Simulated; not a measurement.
# CuO: magnetic states, part 2 of 2

Aim: for CuO, compare magnetic states.

DFT PBE+U, scalar-relativistic, plane waves, PAW.

### Step 3. Single point: moments −−−−++++

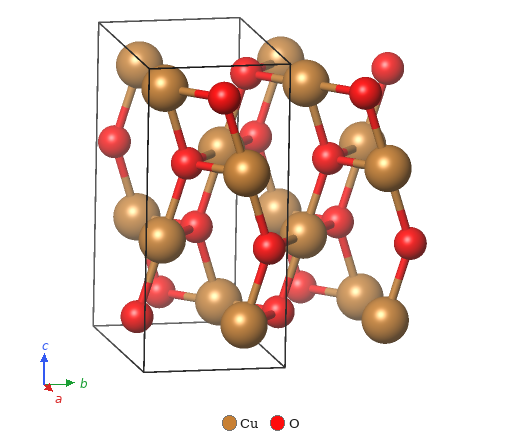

The structure of this step (copper orange, oxygen red).

File input.yaml:

```yaml
crystal:
  lattice:
    - [3.833939426, 0.0, 5.0580666287]
    - [0.0, 3.423, 0.0]
    - [-5.534060574, 0.0, 5.0580666287]
  atoms:
    - { symbol: Cu, position: [0.125, 0.25, 0.875], spin: -1.0 }
    - { symbol: Cu, position: [0.625, 0.25, 0.375], spin: -1.0 }
    - { symbol: Cu, position: [0.375, 0.75, 0.625], spin: -1.0 }
    - { symbol: Cu, position: [0.875, 0.75, 0.125], spin: -1.0 }
    - { symbol: Cu, position: [0.375, 0.75, 0.125], spin: 1.0 }
    - { symbol: Cu, position: [0.875, 0.75, 0.625], spin: 1.0 }
    - { symbol: Cu, position: [0.125, 0.25, 0.375], spin: 1.0 }
    - { symbol: Cu, position: [0.625, 0.25, 0.875], spin: 1.0 }
    - { symbol: O, position: [0.125, 0.4184, 0.125] }
    - { symbol: O, position: [0.625, 0.4184, 0.625] }
    - { symbol: O, position: [0.375, 0.9184, 0.875] }
    - { symbol: O, position: [0.875, 0.9184, 0.375] }
    - { symbol: O, position: [0.375, 0.5816, 0.375] }
    - { symbol: O, position: [0.875, 0.5816, 0.875] }
    - { symbol: O, position: [0.125, 0.0816, 0.625] }
    - { symbol: O, position: [0.625, 0.0816, 0.125] }
magnetization:
  spin_polarized: true
scf:
  occupations: { method: gaussian, width: 0.02 }
output:
  forces: true
  stress: true
  populations: true
hamiltonian:
  hubbard: { sites: [{ species: Cu, l: d, u_eff: 4.0 }] }
  xc: pbe
kpoints:
  mp_grid: { grid: [3, 6, 3] }
```

The run is started by

```console
$ dft run input.yaml --threads 4 --pin off --max-ram 12288MiB --backend cpu --events-out ev --progress --plain --runs-dir out
```

The program printed, shortened:

```text
Warning: RAYON_NUM_THREADS=4 ignored (pool sized by the plan → 4); use --threads N
Cu: projections on atomic orbitals take those of the free atom [Ne] 3s2 3p6 3d10 4s1, of charge +0.00 (hamiltonian.pseudopotentials.projection_atoms); the dataset's partial waves leave at most 2.0e-6 of an orbital's norm unspanned inside its sphere
O: projections on atomic orbitals take those of the free atom [He] 2s2 2p4, of charge +0.00 (hamiltonian.pseudopotentials.projection_atoms); the dataset's partial waves leave at most 1.9e-8 of an orbital's norm unspanned inside its sphere
[...]
Pseudopotentials: kind: paw
Pseudopotential: Cu, paw, valence charge 19, recommended cutoff 420 eV (normal), Cu.paw
Pseudopotential: O, paw, valence charge 6, recommended cutoff 420 eV (normal), O.paw
Functional definition: PBE
[...]
Crystal: 16 atoms, lattice volume = 162.195 Å³
[...]
  atom   8  Cu     0.00000000     0.00000000     0.00000000
[...]
--- Stress (GPa, compression-positive) ---
        7.034125       0.000000      -0.904257
        0.000000       7.477678      -0.000002
       -0.904259      -0.000002       8.226993
  P = ⅓ Tr σ = 7.5796 GPa (75.796 kbar)
--- Band table (eV; the first three rows and the last of 56) ---
[...]
Occupation matrices written to <dir>
--- Löwdin populations: 16 sites ---
  site symbol       q [e]    m [muB]
     0     Cu     17.9557    -0.4836
     1     Cu     17.9557    -0.4836
     2     Cu     17.9557    -0.4836
     3     Cu     17.9557    -0.4836
     4     Cu     17.9557     0.4836
     5     Cu     17.9557     0.4836
     6     Cu     17.9557     0.4836
     7     Cu     17.9557     0.4836
     8      O      6.9323    -0.0000
     9      O      6.9323    -0.0000
    10      O      6.9323    -0.0000
    11      O      6.9323    -0.0000
    12      O      6.9323    -0.0000
    13      O      6.9323    -0.0000
    14      O      6.9323    -0.0000
    15      O      6.9323    -0.0000
  spilling = 0.004477 (of n_electrons = 200.000000)
```

Wall time 46 s (4 threads of Arm Neoverse V2, shared host); peak memory 1.5 GiB.

Site by site:

```tsv
atom	moment in the atom's sphere (μB)	Löwdin electrons
Cu1	-0.53	17.96
Cu2	-0.53	17.96
Cu3	-0.53	17.96
Cu4	-0.53	17.96
Cu5	0.53	17.96
Cu6	0.53	17.96
Cu7	0.53	17.96
Cu8	0.53	17.96
O9	0.00	6.93
O10	0.00	6.93
O11	0.00	6.93
O12	0.00	6.93
O13	0.00	6.93
O14	0.00	6.93
O15	0.00	6.93
O16	0.00	6.93
```

The Löwdin counts miss 0.89 of the 200 electrons, which the atomic orbitals do not span, so they are no charges.

### Step 4. Single point

File input.yaml:

```yaml
crystal:
  lattice:
    - [3.833939426, 0.0, 5.0580666287]
    - [0.0, 6.846, 0.0]
    - [-5.534060574, 0.0, 5.0580666287]
  atoms:
    - { symbol: Cu, position: [0.125, 0.125, 0.875], spin: -1.0 }
    - { symbol: Cu, position: [0.125, 0.625, 0.875], spin: -1.0 }
    - { symbol: Cu, position: [0.625, 0.125, 0.375], spin: -1.0 }
    - { symbol: Cu, position: [0.625, 0.625, 0.375], spin: -1.0 }
    - { symbol: Cu, position: [0.375, 0.375, 0.625], spin: -1.0 }
    - { symbol: Cu, position: [0.375, 0.875, 0.625], spin: -1.0 }
    - { symbol: Cu, position: [0.875, 0.375, 0.125], spin: -1.0 }
    - { symbol: Cu, position: [0.875, 0.875, 0.125], spin: -1.0 }
    - { symbol: Cu, position: [0.375, 0.375, 0.125], spin: 1.0 }
    - { symbol: Cu, position: [0.375, 0.875, 0.125], spin: -1.0 }
    - { symbol: Cu, position: [0.875, 0.375, 0.625], spin: 1.0 }
    - { symbol: Cu, position: [0.875, 0.875, 0.625], spin: -1.0 }
    - { symbol: Cu, position: [0.125, 0.125, 0.375], spin: 1.0 }
    - { symbol: Cu, position: [0.125, 0.625, 0.375], spin: 1.0 }
    - { symbol: Cu, position: [0.625, 0.125, 0.875], spin: 1.0 }
    - { symbol: Cu, position: [0.625, 0.625, 0.875], spin: 1.0 }
    - { symbol: O, position: [0.125, 0.2092, 0.125] }
    - { symbol: O, position: [0.125, 0.7092, 0.125] }
    - { symbol: O, position: [0.625, 0.2092, 0.625] }
    - { symbol: O, position: [0.625, 0.7092, 0.625] }
    - { symbol: O, position: [0.375, 0.4592, 0.875] }
    - { symbol: O, position: [0.375, 0.9592, 0.875] }
    - { symbol: O, position: [0.875, 0.4592, 0.375] }
    - { symbol: O, position: [0.875, 0.9592, 0.375] }
    - { symbol: O, position: [0.375, 0.2908, 0.375] }
    - { symbol: O, position: [0.375, 0.7908, 0.375] }
    - { symbol: O, position: [0.875, 0.2908, 0.875] }
    - { symbol: O, position: [0.875, 0.7908, 0.875] }
    - { symbol: O, position: [0.125, 0.0408, 0.625] }
    - { symbol: O, position: [0.125, 0.5408, 0.625] }
    - { symbol: O, position: [0.625, 0.0408, 0.125] }
    - { symbol: O, position: [0.625, 0.5408, 0.125] }
magnetization:
  spin_polarized: true
scf:
  occupations: { method: gaussian, width: 0.02 }
output:
  forces: true
  stress: true
  populations: true
hamiltonian:
  hubbard: { sites: [{ species: Cu, l: d, u_eff: 4.0 }] }
  xc: pbe
kpoints:
  mp_grid: { grid: [3, 3, 3] }
```

The run is started by

```console
$ dft run input.yaml --threads 4 --pin off --max-ram 12288MiB --backend cpu --events-out ev --progress --plain --runs-dir out
```

The program printed, shortened:

```text
[...]
SCF converged after 32 iterations
Magnetization: -3.9985 μB (198.0008 up, 201.9992 down)
Absolute magnetization: 12.1349 μB (∫|ρ↑−ρ↓|, with the PAW one-centre terms)
Spin contamination: 4.5623 ħ² per cell (⟨S²⟩ above its minimum at these occupations)
[...]
Free energy (F): -115046.578230 eV
[...]
E sigma→0 (E₀):  -115046.578203 eV
Entropy (-TS):   -0.000056 eV (-0.002 meV/atom)
Fermi energy:    11.970035 eV
[...]
--- Forces (eV/Å), atoms counted from 1 ---
  atom   1  Cu     0.02910599    -0.05306560     0.00319737
  atom   2  Cu    -0.02910599     0.05306560    -0.00319737
  atom   3  Cu     0.02910599    -0.05306560     0.00319737
  atom   4  Cu    -0.02910599     0.05306560    -0.00319737
  atom   5  Cu    -0.00000000     0.00000000     0.00000000
  atom   6  Cu    -0.00000000     0.00000000     0.00000000
[...]
     4     Cu     17.9538    -0.4934
     5     Cu     17.9405    -0.5394
     6     Cu     17.9538    -0.4934
     7     Cu     17.9405    -0.5394
     8     Cu     17.9582     0.4761
     9     Cu     17.9517    -0.5348
    10     Cu     17.9582     0.4761
    11     Cu     17.9517    -0.5348
    12     Cu     17.9551     0.4798
    13     Cu     17.9551     0.4798
    14     Cu     17.9551     0.4798
    15     Cu     17.9551     0.4798
    16      O      6.9305    -0.0105
    17      O      6.9364    -0.2281
    18      O      6.9305    -0.0105
    19      O      6.9364    -0.2281
    20      O      6.9312    -0.0044
    21      O      6.9375    -0.1995
    22      O      6.9312    -0.0044
    23      O      6.9375    -0.1995
    24      O      6.9312    -0.0044
    25      O      6.9375    -0.1995
    26      O      6.9312    -0.0044
    27      O      6.9375    -0.1995
    28      O      6.9364    -0.2281
    29      O      6.9305    -0.0105
    30      O      6.9364    -0.2281
    31      O      6.9305    -0.0105
  spilling = 0.004495 (of n_electrons = 400.000000)
```

Run time: 2.3 min. Hardware: 4 threads of Arm Neoverse V2, shared host; peak memory 3.1 GiB.

Per atom:

```tsv
atom	moment in the atom's sphere (μB)	Löwdin electrons
Cu1	-0.54	17.96
Cu2	-0.54	17.96
Cu3	-0.54	17.96
Cu4	-0.54	17.96
Cu5	-0.55	17.95
Cu6	-0.60	17.94
Cu7	-0.55	17.95
Cu8	-0.60	17.94
Cu9	0.52	17.96
Cu10	-0.60	17.95
Cu11	0.52	17.96
Cu12	-0.60	17.95
Cu13	0.53	17.96
Cu14	0.53	17.96
Cu15	0.53	17.96
Cu16	0.53	17.96
O17	-0.01	6.93
O18	-0.18	6.94
O19	-0.01	6.93
O20	-0.18	6.94
O21	0.00	6.93
O22	-0.16	6.94
O23	0.00	6.93
O24	-0.16	6.94
O25	0.00	6.93
O26	-0.16	6.94
O27	0.00	6.93
O28	-0.16	6.94
O29	-0.18	6.94
O30	-0.01	6.93
O31	-0.18	6.94
O32	-0.01	6.93
```

The Löwdin counts miss 1.80 of the 400 electrons, which the atomic orbitals do not span, so they are no charges.

### Step 5. Single point: mesh 2×6×2

File input.yaml:

```yaml
crystal:
  lattice:
    - [9.368, 0.0, 0.0]
    - [0.0, 3.423, 0.0]
    - [-1.700121148, 0.0, 10.1161332574]
  atoms:
    - { symbol: Cu, position: [0.125, 0.25, 0.0], spin: -1.0 }
    - { symbol: Cu, position: [0.125, 0.25, 0.5], spin: -1.0 }
    - { symbol: Cu, position: [0.625, 0.25, 0.0], spin: 1.0 }
    - { symbol: Cu, position: [0.625, 0.25, 0.5], spin: 1.0 }
    - { symbol: Cu, position: [0.375, 0.75, 0.0], spin: -1.0 }
    - { symbol: Cu, position: [0.375, 0.75, 0.5], spin: -1.0 }
    - { symbol: Cu, position: [0.875, 0.75, 0.0], spin: -1.0 }
    - { symbol: Cu, position: [0.875, 0.75, 0.5], spin: -1.0 }
    - { symbol: Cu, position: [0.125, 0.75, 0.25], spin: 1.0 }
    - { symbol: Cu, position: [0.125, 0.75, 0.75], spin: 1.0 }
    - { symbol: Cu, position: [0.625, 0.75, 0.25], spin: 1.0 }
    - { symbol: Cu, position: [0.625, 0.75, 0.75], spin: 1.0 }
    - { symbol: Cu, position: [0.375, 0.25, 0.25], spin: -1.0 }
    - { symbol: Cu, position: [0.375, 0.25, 0.75], spin: -1.0 }
    - { symbol: Cu, position: [0.875, 0.25, 0.25], spin: -1.0 }
    - { symbol: Cu, position: [0.875, 0.25, 0.75], spin: -1.0 }
    - { symbol: O, position: [0.0, 0.4184, 0.125] }
    - { symbol: O, position: [0.0, 0.4184, 0.625] }
    - { symbol: O, position: [0.5, 0.4184, 0.125] }
    - { symbol: O, position: [0.5, 0.4184, 0.625] }
    - { symbol: O, position: [0.25, 0.9184, 0.125] }
    - { symbol: O, position: [0.25, 0.9184, 0.625] }
    - { symbol: O, position: [0.75, 0.9184, 0.125] }
    - { symbol: O, position: [0.75, 0.9184, 0.625] }
    - { symbol: O, position: [0.0, 0.5816, 0.375] }
    - { symbol: O, position: [0.0, 0.5816, 0.875] }
    - { symbol: O, position: [0.5, 0.5816, 0.375] }
    - { symbol: O, position: [0.5, 0.5816, 0.875] }
    - { symbol: O, position: [0.25, 0.0816, 0.375] }
    - { symbol: O, position: [0.25, 0.0816, 0.875] }
    - { symbol: O, position: [0.75, 0.0816, 0.375] }
    - { symbol: O, position: [0.75, 0.0816, 0.875] }
magnetization:
  spin_polarized: true
scf:
  occupations: { method: gaussian, width: 0.02 }
output:
  forces: true
  stress: true
  populations: true
  write_density: true
  write_potential: true
  elf: true
  volumetric_format: npy
hamiltonian:
  hubbard: { sites: [{ species: Cu, l: d, u_eff: 4.0 }] }
  xc: pbe
kpoints:
  mp_grid: { grid: [2, 6, 2] }
```

The run is started by

```console
$ dft run input.yaml --threads 4 --pin off --max-ram 12288MiB --backend cpu --events-out ev --progress --plain --runs-dir out
```

The program printed, shortened:

```text
Warning: RAYON_NUM_THREADS=4 ignored (pool sized by the plan → 4); use --threads N
Cu: projections on atomic orbitals take those of the free atom [Ne] 3s2 3p6 3d10 4s1, of charge +0.00 (hamiltonian.pseudopotentials.projection_atoms); the dataset's partial waves leave at most 2.0e-6 of an orbital's norm unspanned inside its sphere
O: projections on atomic orbitals take those of the free atom [He] 2s2 2p4, of charge +0.00 (hamiltonian.pseudopotentials.projection_atoms); the dataset's partial waves leave at most 1.9e-8 of an orbital's norm unspanned inside its sphere
[...]
Pseudopotentials: kind: paw
Pseudopotential: Cu, paw, valence charge 19, recommended cutoff 420 eV (normal), Cu.paw
Pseudopotential: O, paw, valence charge 6, recommended cutoff 420 eV (normal), O.paw
Functional definition: PBE
[...]
Crystal: 32 atoms, lattice volume = 324.391 Å³
[...]
     3     Cu     17.9658     0.4713
     4     Cu     17.9579    -0.4897
     5     Cu     17.9579    -0.4897
     6     Cu     17.9579    -0.4897
     7     Cu     17.9579    -0.4897
     8     Cu     17.9557     0.4784
     9     Cu     17.9557     0.4784
    10     Cu     17.9587     0.4883
    11     Cu     17.9587     0.4883
    12     Cu     17.9509    -0.5185
    13     Cu     17.9509    -0.5185
    14     Cu     17.9509    -0.5185
    15     Cu     17.9509    -0.5185
    16      O      6.9389    -0.1894
    17      O      6.9389    -0.1894
    18      O      6.9270    -0.0126
    19      O      6.9270    -0.0126
    20      O      6.9337    -0.2190
    21      O      6.9337    -0.2190
    22      O      6.9306    -0.0162
    23      O      6.9306    -0.0162
    24      O      6.9337    -0.2190
    25      O      6.9337    -0.2190
    26      O      6.9306    -0.0162
    27      O      6.9306    -0.0162
    28      O      6.9389    -0.1894
    29      O      6.9389    -0.1894
    30      O      6.9270    -0.0126
    31      O      6.9270    -0.0126
  spilling = 0.004490 (of n_electrons = 400.000000)
```

Wall time 2.3 min (4 threads of Arm Neoverse V2, shared host); peak memory 3.2 GiB.

Per atom:

```tsv
atom	moment in the atom's sphere (μB)	Löwdin electrons
Cu1	-0.60	17.94
Cu2	-0.60	17.94
Cu3	0.52	17.97
Cu4	0.52	17.97
Cu5	-0.54	17.96
Cu6	-0.54	17.96
Cu7	-0.54	17.96
Cu8	-0.54	17.96
Cu9	0.52	17.96
Cu10	0.52	17.96
Cu11	0.54	17.96
Cu12	0.54	17.96
Cu13	-0.58	17.95
Cu14	-0.58	17.95
Cu15	-0.58	17.95
Cu16	-0.58	17.95
O17	-0.15	6.94
O18	-0.15	6.94
O19	-0.01	6.93
O20	-0.01	6.93
O21	-0.17	6.93
O22	-0.17	6.93
O23	-0.01	6.93
O24	-0.01	6.93
O25	-0.17	6.93
O26	-0.17	6.93
O27	-0.01	6.93
O28	-0.01	6.93
O29	-0.15	6.94
O30	-0.15	6.94
O31	-0.01	6.93
O32	-0.01	6.93
```

The Löwdin counts miss 1.79 of the 400 electrons, which the atomic orbitals do not span, so they are no charges.

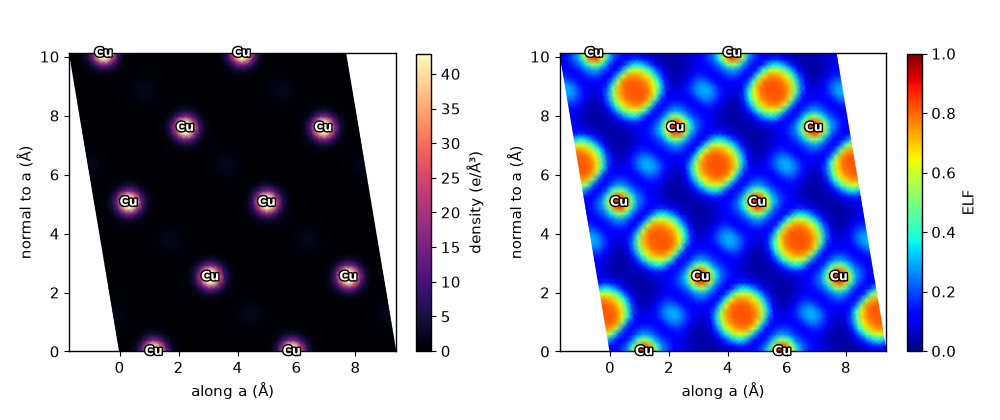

Density (left) and ELF (right) in a lattice plane of the grid's cell (edges 9.37 and 10.26 Å, at 0.250 of the third edge), which holds Cu. Only atoms in the plane are labelled; the density scale stops at 42.92 e/Å³. Both are smooth fields of the valence electrons: close to the nuclei they are not physical.

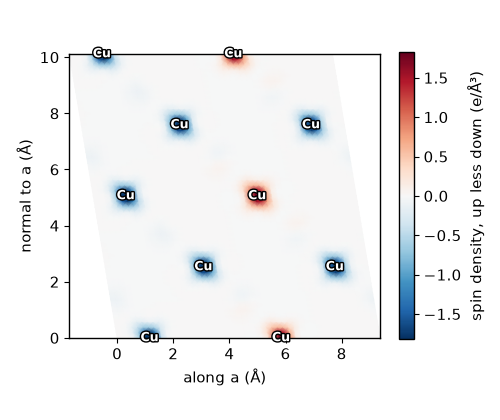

Spin density in a lattice plane of the grid's cell (edges 9.37 and 10.26 Å, at 0.250 of the third edge), which holds Cu.

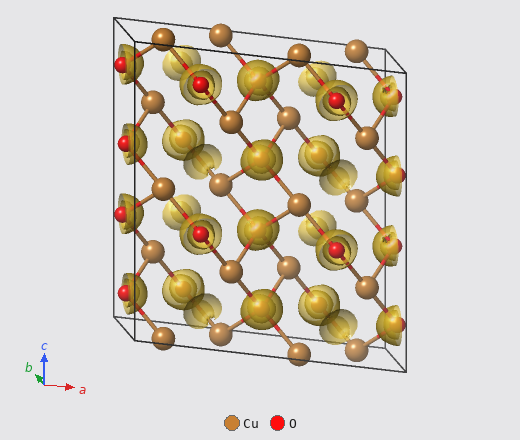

Surface of ELF = 0.78, drawn in one cell.

The highest ELF values outside the cores: 0.84 in the shell around O, 0.6 Å from O; 0.84 on the O–Cu line, 0.6 Å from O.

### Step 6. Single point: moments −++−−+++

File input.yaml:

```yaml
crystal:
  lattice:
    - [3.833939426, 0.0, 5.0580666287]
    - [0.0, 3.423, 0.0]
    - [-5.534060574, 0.0, 5.0580666287]
  atoms:
    - { symbol: Cu, position: [0.125, 0.25, 0.875], spin: -1.0 }
    - { symbol: Cu, position: [0.625, 0.25, 0.375], spin: 1.0 }
    - { symbol: Cu, position: [0.375, 0.75, 0.625], spin: 1.0 }
    - { symbol: Cu, position: [0.875, 0.75, 0.125], spin: -1.0 }
    - { symbol: Cu, position: [0.375, 0.75, 0.125], spin: -1.0 }
    - { symbol: Cu, position: [0.875, 0.75, 0.625], spin: 1.0 }
    - { symbol: Cu, position: [0.125, 0.25, 0.375], spin: 1.0 }
    - { symbol: Cu, position: [0.625, 0.25, 0.875], spin: 1.0 }
    - { symbol: O, position: [0.125, 0.4184, 0.125] }
    - { symbol: O, position: [0.625, 0.4184, 0.625] }
    - { symbol: O, position: [0.375, 0.9184, 0.875] }
    - { symbol: O, position: [0.875, 0.9184, 0.375] }
    - { symbol: O, position: [0.375, 0.5816, 0.375] }
    - { symbol: O, position: [0.875, 0.5816, 0.875] }
    - { symbol: O, position: [0.125, 0.0816, 0.625] }
    - { symbol: O, position: [0.625, 0.0816, 0.125] }
magnetization:
  spin_polarized: true
scf:
  occupations: { method: gaussian, width: 0.02 }
output:
  forces: true
  stress: true
  populations: true
hamiltonian:
  hubbard: { sites: [{ species: Cu, l: d, u_eff: 4.0 }] }
  xc: pbe
kpoints:
  mp_grid: { grid: [3, 6, 3] }
```

The run is started by

```console
$ dft run input.yaml --threads 4 --pin off --max-ram 12288MiB --backend cpu --events-out ev --progress --plain --runs-dir out
```

The program printed, shortened:

```text
Warning: RAYON_NUM_THREADS=4 ignored (pool sized by the plan → 4); use --threads N
Cu: projections on atomic orbitals take those of the free atom [Ne] 3s2 3p6 3d10 4s1, of charge +0.00 (hamiltonian.pseudopotentials.projection_atoms); the dataset's partial waves leave at most 2.0e-6 of an orbital's norm unspanned inside its sphere
O: projections on atomic orbitals take those of the free atom [He] 2s2 2p4, of charge +0.00 (hamiltonian.pseudopotentials.projection_atoms); the dataset's partial waves leave at most 1.9e-8 of an orbital's norm unspanned inside its sphere
[...]
Pseudopotentials: kind: paw
Pseudopotential: Cu, paw, valence charge 19, recommended cutoff 420 eV (normal), Cu.paw
Pseudopotential: O, paw, valence charge 6, recommended cutoff 420 eV (normal), O.paw
Functional definition: PBE
[...]
Crystal: 16 atoms, lattice volume = 162.195 Å³
[...]
  atom   8  Cu     0.10521577     0.08848231    -0.05694259
[...]
--- Stress (GPa, compression-positive) ---
        7.193088       0.077692      -0.525712
        0.077691       7.958400      -0.023008
       -0.525725      -0.023009       8.005935
  P = ⅓ Tr σ = 7.7191 GPa (77.191 kbar)
--- Band table (eV; the first three rows and the last of 56) ---
[...]
Occupation matrices written to <dir>
--- Löwdin populations: 16 sites ---
  site symbol       q [e]    m [muB]
     0     Cu     17.9646    -0.4693
     1     Cu     17.9450     0.5363
     2     Cu     17.9635     0.4930
     3     Cu     17.9632    -0.4798
     4     Cu     17.9637    -0.4840
     5     Cu     17.9639     0.4880
     6     Cu     17.9582     0.4961
     7     Cu     17.9351     0.5418
     8      O      6.9243    -0.1908
     9      O      6.9349     0.3740
    10      O      6.9320     0.0267
    11      O      6.9305     0.2140
    12      O      6.9314     0.2092
    13      O      6.9324     0.0200
    14      O      6.9267     0.2066
    15      O      6.9349     0.0066
  spilling = 0.004479 (of n_electrons = 200.000000)
```

Wall time 1.7 min (4 threads of Arm Neoverse V2, shared host); peak memory 1.4 GiB.

Per atom:

```tsv
atom	moment in the atom's sphere (μB)	Löwdin electrons
Cu1	-0.52	17.96
Cu2	0.60	17.95
Cu3	0.55	17.96
Cu4	-0.53	17.96
Cu5	-0.54	17.96
Cu6	0.55	17.96
Cu7	0.55	17.96
Cu8	0.60	17.94
O9	-0.14	6.92
O10	0.29	6.93
O11	0.02	6.93
O12	0.16	6.93
O13	0.16	6.93
O14	0.02	6.93
O15	0.16	6.93
O16	0.01	6.93
```

The Löwdin counts miss 0.90 of the 200 electrons, which the atomic orbitals do not span, so they are no charges.

### Step 7. Summary of results

The summary covers parts 1 to 2.

```
step  k mesh  volume (Å³/atom)  pressure (GPa)  energy above the lowest (meV/atom)  gap on the mesh (eV)  moment (μB/cell)  largest site moment (μB)     time
   2   2×6×2             10.14             7.5                                 0.0                  0.92              0.00                      0.54     74 s
   3   3×6×3             10.14             7.6                                14.3                  0.36              0.00                      0.53     46 s
   4   3×3×3             10.14             7.8                                19.9                  0.06             -4.00                      0.60  2.3 min
   5   2×6×2             10.14             7.8                                17.1                  0.33             -4.00                      0.60  2.3 min
   6   3×6×3             10.14             7.7                                12.6                  0.20              2.00                      0.60  1.7 min
```

Among the states tried with PBE+U (U: Cu 4 eV), step 2 (as typed) is lowest, 12.6 meV/atom under the next distinct state, step 6; cells and meshes that differ add noise of their own. The magnetic state reached may not be the lowest one.
